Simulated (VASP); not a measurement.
## Mg3Si4H2O12 (Talc) with PBEsol: from relaxation to properties

Aim: relax Mg3Si4H2O12 (Talc), then compute properties on the relaxed cell. The steps: full relaxation (PBEsol), second relaxation, density, ELF and potential (PBEsol), bands along the symmetry lines (PBEsol), density of states (PBEsol), dielectric tensor and Born charges (PBEsol) and optical spectrum (PBEsol). The start is a cell from a database of measured crystal structures.

Main program and level: VASP 6.6.1; PBEsol; plane waves and PAW (Mg, Si, H, O).

## Step 1: The structure

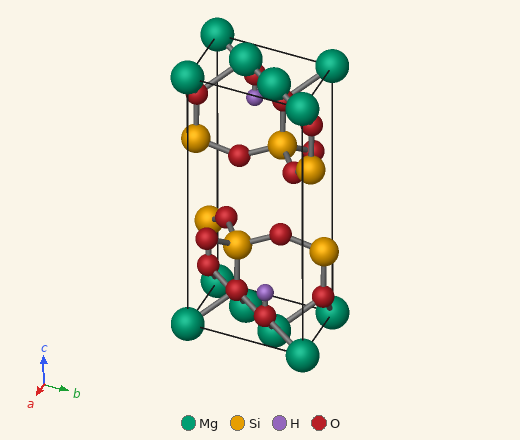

The starting structure, seen slightly off an axis (magnesium teal, silicon orange, hydrogen purple, oxygen red). Some periodic images of atoms are drawn too.

## Step 2: Full relaxation (PBEsol)

The start need not lie at this functional's minimum. ISIF = 3 frees volume, shape and positions, and EDIFFG sets the threshold on forces and stress at which the search stops. PBEsol restores the gradient expansion of exchange and is tuned for the cells of solids.

Input file INCAR:

```
SYSTEM = Mg3Si4H2O12
PREC = Accurate
ENCUT = 520
EDIFF = 1E-06
NELM = 100
ISMEAR = 0
SIGMA = 0.05
LREAL = Auto
ALGO = Fast
GGA = PS
NBANDS = 69
LORBIT = 11
LWAVE = .FALSE.
LCHARG = .FALSE.
KPAR = 4
NCORE = 2
IBRION = 2
NSW = 60
ISIF = 3
EDIFFG = -0.01
```

Input file POSCAR:

```
Mg3Si4H2O12
1.0
    5.2900000000      0.0000000000      0.0000000000
    2.6377955456      4.5864943416      0.0000000000
    1.4276631045      0.0781915953      9.3513241915
Mg Si H O
3 4 2 12
Direct
    0.0000000000      0.0000000000      0.0000000000
    0.3332000000      0.3333600000      0.9999400000
    0.6668000000      0.6666400000      0.0000600000
    0.2573200000      0.9948200000      0.2909300000
    0.7426800000      0.0051800000      0.7090700000
    0.5899700000      0.3282600000      0.2910800000
    0.4100300000      0.6717400000      0.7089200000
    0.9500000000      0.6620000000      0.2030000000
    0.0500000000      0.3380000000      0.7970000000
    0.6353000000      0.3312000000      0.1176000000
    0.3647000000      0.6688000000      0.8824000000
    0.9704000000      0.6652000000      0.1126000000
    0.0296000000      0.3348000000      0.8874000000
    0.3032000000      0.9976000000      0.1176000000
    0.6968000000      0.0024000000      0.8824000000
    0.9088000000      0.1426000000      0.3481000000
    0.0912000000      0.8574000000      0.6519000000
    0.3907000000      0.1782000000      0.3494000000
    0.6093000000      0.8218000000      0.6506000000
    0.4270000000      0.6602000000      0.3484000000
    0.5730000000      0.3398000000      0.6516000000
```

Input file KPOINTS:

```
Automatic mesh
0
Gamma
4 4 2
0 0 0
```

PAW data sets: Mg, Si, H and O (PBE family, release 64).

On the command line:

```console
$ mpirun -np 8 vasp_std
```

Log:

```text
[banner, memory and clock lines left out]
running    8 mpi-ranks, on    1 nodes
 distrk:  each k-point on    2 cores,    4 groups
 distr:  one band on    2 cores,    1 groups

 POSCAR found type information on POSCAR MgSiH O
 POSCAR found :  4 types and      21 ions
|                                                                             |
|               ----> ADVICE to this user running VASP <----                  |
|                                                                             |
|     You enforced a specific xc type in the INCAR file but a different       |
|     [... a line on the potential file left out ...]
|     I HOPE YOU KNOW WHAT YOU ARE DOING!                                     |
|                                                                             |

 LDA part: xc-table for (Slater+PW92), standard interpolation
 POSCAR, INCAR and KPOINTS ok, starting setup
 FFT: planning ... GRIDC
 FFT: planning ... GRID_SOFT
 FFT: planning ... GRID
 WAVECAR not read
 entering main loop
       N       E                     dE             d eps       ncg     rms          rms(c)
DAV:   1     0.525889141436E+03    0.52589E+03   -0.49693E+04  2840   0.129E+03
DAV:   2    -0.130536660683E+03   -0.65643E+03   -0.63648E+03  3378   0.296E+02
DAV:   3    -0.169515218650E+03   -0.38979E+02   -0.38754E+02  3464   0.747E+01
DAV:   4    -0.169970279093E+03   -0.45506E+00   -0.45415E+00  3416   0.886E+00
DAV:   5    -0.169977345214E+03   -0.70661E-02   -0.70612E-02  3440   0.106E+00    0.321E+01
RMM:   6    -0.151526817138E+03    0.18451E+02   -0.58384E+01  2760   0.256E+01    0.132E+01
RMM:   7    -0.151574517508E+03   -0.47700E-01   -0.53790E+00  2760   0.727E+00    0.665E+00
RMM:   8    -0.151432579547E+03    0.14194E+00   -0.57605E-01  2760   0.353E+00    0.114E+00
RMM:   9    -0.151432280404E+03    0.29914E-03   -0.10860E-01  2760   0.128E+00    0.496E-01
RMM:  10    -0.151442503711E+03   -0.10223E-01   -0.70602E-02  2760   0.880E-01    0.470E-01
RMM:  11    -0.151438784236E+03    0.37195E-02   -0.15169E-02  2760   0.460E-01    0.363E-02
RMM:  12    -0.151439207959E+03   -0.42372E-03   -0.31083E-03  2760   0.216E-01    0.696E-02
RMM:  13    -0.151439177778E+03    0.30181E-04   -0.42047E-04  2788   0.690E-02    0.237E-02
RMM:  14    -0.151439184696E+03   -0.69179E-05   -0.13211E-04  2821   0.353E-02    0.871E-03
RMM:  15    -0.151439187403E+03   -0.27070E-05   -0.21904E-05  2670   0.139E-02    0.733E-03
RMM:  16    -0.151439187348E+03    0.55279E-07   -0.10204E-05  2633   0.106E-02    0.242E-03
RMM:  17    -0.151439187338E+03    0.93551E-08   -0.14195E-06  1864   0.420E-03
   1 F= -.15143919E+03 E0= -.15143919E+03  d E =-.151439E+03
 curvature:   0.00 expect dE= 0.000E+00 dE for cont linesearch  0.000E+00
 trial: gam= 0.00000 g(F)=  0.204E+02 g(S)=  0.112E+01 ort = 0.000E+00 (trialstep = 0.100E+01)
 search vector abs. value=  0.215E+02
 bond charge predicted
       N       E                     dE             d eps       ncg     rms          rms(c)
DAV:   1    -0.123711330864E+03    0.27728E+02   -0.21668E+03  3106   0.164E+02    0.141E+01
RMM:   2    -0.138626615656E+03   -0.14915E+02   -0.18528E+02  2801   0.368E+01    0.718E+00
RMM:   3    -0.142538152627E+03   -0.39115E+01   -0.26771E+01  2760   0.152E+01    0.665E+00
RMM:   4    -0.142327070889E+03    0.21108E+00   -0.24719E+00  2765   0.497E+00    0.429E+00
RMM:   5    -0.142241784691E+03    0.85286E-01   -0.13739E+00  2776   0.335E+00    0.230E+00
RMM:   6    -0.142213929650E+03    0.27855E-01   -0.24279E-01  2762   0.171E+00    0.121E+00
RMM:   7    -0.142192389633E+03    0.21540E-01   -0.52203E-02  2762   0.726E-01    0.550E-01
RMM:   8    -0.142197292788E+03   -0.49032E-02   -0.12063E-01  2764   0.105E+00    0.627E-01
RMM:   9    -0.142189917976E+03    0.73748E-02   -0.20311E-02  2760   0.441E-01    0.121E-01
RMM:  10    -0.142190222807E+03   -0.30483E-03   -0.42181E-03  2760   0.217E-01    0.584E-02
RMM:  11    -0.142190215949E+03    0.68573E-05   -0.33886E-04  2791   0.553E-02    0.120E-02
RMM:  12    -0.142190226885E+03   -0.10936E-04   -0.91545E-05  2741   0.215E-02    0.153E-02
RMM:  13    -0.142190226099E+03    0.78592E-06   -0.12555E-05  2492   0.107E-02    0.735E-03
RMM:  14    -0.142190225923E+03    0.17618E-06   -0.10613E-05  2420   0.958E-03    0.273E-03
RMM:  15    -0.142190225974E+03   -0.51346E-07   -0.98905E-07  1797   0.287E-03
   2 F= -.14219023E+03 E0= -.14219023E+03  d E =0.924896E+01
[... from here on, the cycles between the ionic steps are left out ...]
   3 F= -.14618945E+03 E0= -.14618945E+03  d E =0.524973E+01
   4 F= -.14957583E+03 E0= -.14957583E+03  d E =0.186336E+01
   5 F= -.15199182E+03 E0= -.15199182E+03  d E =-.552635E+00
   6 F= -.15254155E+03 E0= -.15254155E+03  d E =-.110237E+01
   7 F= -.15254708E+03 E0= -.15254708E+03  d E =-.110789E+01
   8 F= -.15254728E+03 E0= -.15254728E+03  d E =-.110810E+01
   9 F= -.15255766E+03 E0= -.15255766E+03  d E =-.103748E-01
  10 F= -.15257555E+03 E0= -.15257555E+03  d E =-.282642E-01
  11 F= -.15257614E+03 E0= -.15257614E+03  d E =-.593544E-03
  12 F= -.15257958E+03 E0= -.15257958E+03  d E =-.402690E-02
  13 F= -.15258435E+03 E0= -.15258435E+03  d E =-.477335E-02
  14 F= -.15258731E+03 E0= -.15258731E+03  d E =-.773007E-02
  15 F= -.15258886E+03 E0= -.15258886E+03  d E =-.155718E-02
  16 F= -.15258898E+03 E0= -.15258898E+03  d E =-.167122E-02
  17 F= -.15259053E+03 E0= -.15259053E+03  d E =-.154822E-02
  18 F= -.15259231E+03 E0= -.15259231E+03  d E =-.333594E-02
  19 F= -.15259337E+03 E0= -.15259337E+03  d E =-.106068E-02
  20 F= -.15259357E+03 E0= -.15259357E+03  d E =-.125766E-02
  21 F= -.15259357E+03 E0= -.15259357E+03  d E =-.125922E-02
  22 F= -.15259368E+03 E0= -.15259368E+03  d E =-.104262E-03
  23 F= -.15259381E+03 E0= -.15259381E+03  d E =-.234946E-03
  24 F= -.15259389E+03 E0= -.15259389E+03  d E =-.780809E-04
  25 F= -.15259405E+03 E0= -.15259405E+03  d E =-.241454E-03
  26 F= -.15259408E+03 E0= -.15259408E+03  d E =-.267944E-03
  27 F= -.15259411E+03 E0= -.15259411E+03  d E =-.306033E-03
  28 F= -.15259422E+03 E0= -.15259422E+03  d E =-.106508E-03
  29 F= -.15259431E+03 E0= -.15259431E+03  d E =-.194872E-03
  30 F= -.15259444E+03 E0= -.15259444E+03  d E =-.136141E-03
  31 F= -.15259458E+03 E0= -.15259458E+03  d E =-.274704E-03
  32 F= -.15259473E+03 E0= -.15259473E+03  d E =-.142067E-03
  33 F= -.15259494E+03 E0= -.15259494E+03  d E =-.361090E-03
  34 F= -.15259513E+03 E0= -.15259513E+03  d E =-.182884E-03
  35 F= -.15259528E+03 E0= -.15259528E+03  d E =-.334053E-03
  36 F= -.15259540E+03 E0= -.15259540E+03  d E =-.123873E-03
  37 F= -.15259562E+03 E0= -.15259562E+03  d E =-.340918E-03
  38 F= -.15259546E+03 E0= -.15259546E+03  d E =-.181165E-03
  39 F= -.15259565E+03 E0= -.15259565E+03  d E =-.373201E-03
  40 F= -.15259594E+03 E0= -.15259594E+03  d E =-.284976E-03
  41 F= -.15259600E+03 E0= -.15259600E+03  d E =-.344375E-03
  42 F= -.15259589E+03 E0= -.15259589E+03  d E =-.237842E-03
  43 F= -.15259600E+03 E0= -.15259600E+03  d E =-.347709E-03
  44 F= -.15259620E+03 E0= -.15259620E+03  d E =-.201299E-03
  45 F= -.15259621E+03 E0= -.15259621E+03  d E =-.209671E-03
  46 F= -.15259637E+03 E0= -.15259637E+03  d E =-.165663E-03
  47 F= -.15259642E+03 E0= -.15259642E+03  d E =-.215772E-03
  48 F= -.15259652E+03 E0= -.15259652E+03  d E =-.991567E-04
  49 F= -.15259653E+03 E0= -.15259653E+03  d E =-.101176E-03
  50 F= -.15259658E+03 E0= -.15259658E+03  d E =-.512385E-04
  51 F= -.15259659E+03 E0= -.15259659E+03  d E =-.595962E-04
  52 F= -.15259662E+03 E0= -.15259662E+03  d E =-.385884E-04
  53 F= -.15259664E+03 E0= -.15259664E+03  d E =-.515821E-04
 curvature:  -1.23 expect dE=-0.951E-04 dE for cont linesearch -0.610E-11
 trial: gam= 0.46114 g(F)=  0.522E-04 g(S)=  0.248E-04 ort = 0.500E-07 (trialstep = 0.429E+00)
 search vector abs. value=  0.185E-03
 bond charge predicted
       N       E                     dE             d eps       ncg     rms          rms(c)
DAV:   1    -0.152596654322E+03   -0.17256E-04   -0.70501E-03  2830   0.346E-01    0.225E-02
RMM:   2    -0.152596662791E+03   -0.84694E-05   -0.13727E-04  2760   0.469E-02    0.103E-02
RMM:   3    -0.152596661705E+03    0.10865E-05   -0.10685E-05  2728   0.141E-02    0.503E-03
RMM:   4    -0.152596661261E+03    0.44307E-06   -0.26384E-06  2038   0.654E-03
  54 F= -.15259666E+03 E0= -.15259666E+03  d E =-.242854E-04
 trial-energy change:   -0.000024  1 .order   -0.000025   -0.000033   -0.000017
 step:   0.8803(harm=  0.8803)  dis= 0.00120  next Energy=  -152.596671 (dE=-0.339E-04)
 reached required accuracy - stopping structural energy minimisation
```

It took 22 min on 8 MPI ranks of Intel Xeon Platinum 8259CL at 2.50GHz (Skylake/Cascade Lake), shared host; peak memory 2.6 GiB.

Lines that name or quote the potential files are left out of all logs, and their timing lines are given in words.

(Part 1 of 7 ends here.)

[Lines on the potential files, build, host, timing and source positions are cut from VASP's logs without a mark.]

[Logs are printed without paths, hosts, clocks, repeated set-up lines and the standing remarks that a program may print on its own settings, such as how far it seeks lower states.]

[Hosts, paths, dates, database ids (printed as entryN), source tags and the programs' standing remarks are cut or masked in the printed files.]

[A measured line is paired with the nearest computed mode of its activity, which favours agreement.]

[In band tables of VASP the shares of atoms and orbitals are scaled to a sum of 1 inside the atoms' spheres.]
